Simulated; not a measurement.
# Two ways to exchange couplings in GdMg₃

GdMg₃ in the cubic space group Fm3̄m; a = 7.310 Å. Both sets of couplings belong to the same antiferromagnetic state, computed with PBEsol+U (a plane-wave cutoff of 420 eV and 10 × 10 × 5 k-points for the magnetic cell of 8 atoms), with U = 6 eV on Gd f. One comes from small turns of the moments, whose directions were held while everything else could respond; the other from the magnetic force theorem: the moments turn rigidly by small angles and nothing else responds. Energies follow E = −Σ J(ij) e(i)·e(j) with each pair counted twice, so J > 0 favours parallel moments.

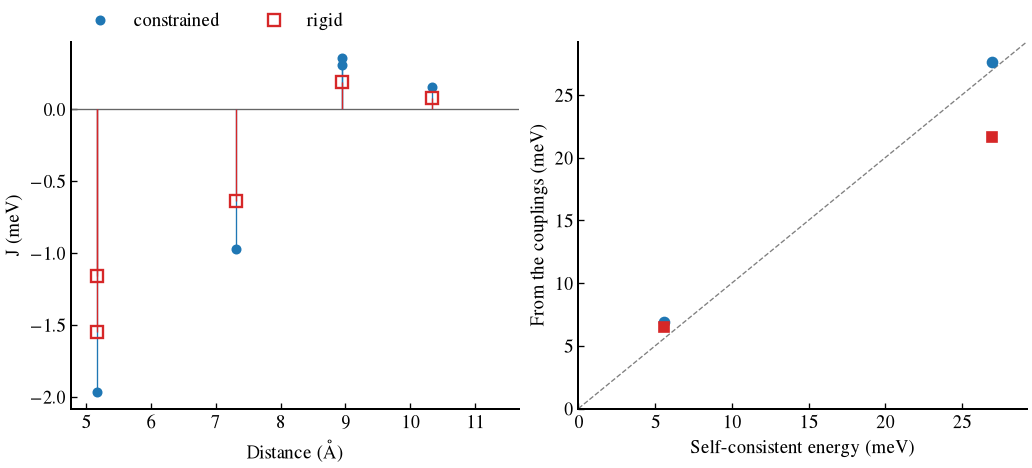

At 5.17 Å, where coupling is strongest, J is −1.96 meV with constrained and −1.36 meV with rigid moments (means over the pairs at this distance, which aren't all alike). The second plot sets the energies of two other collinear orders, as the couplings predict them, against self-consistent runs (all per magnetic atom and from this state). The constrained set is off by 1.33 meV at most, the rigid one by 5.32 meV, so for these orders the constrained couplings come closer on the whole. Rigid moments are the cheaper approximation; they can miss the size of a coupling and at times its sign. This is the order of the calculation; it isn't set against experiment here.

Measured cost of the runs behind these results (PBEsol+U, spin-polarised, GdMg3, cutoff 420 eV), all on 4 threads of Arm Neoverse V1, shared host:

| run | atoms | k-mesh | runs | wall time |
| --- | --- | --- | --- | --- |
| SCF | 4 | 10×10×10 | 1 | 6.6 s |
| SCF | 8 | 10×5×10 | 1 | 23 s |
| SCF, exchange couplings and bands, from a saved state | 8 | 10×10×5 | 2 | 2.2 to 27 min each |

Each time is that of one step. Some steps read the files of earlier runs, which need not all be listed here.
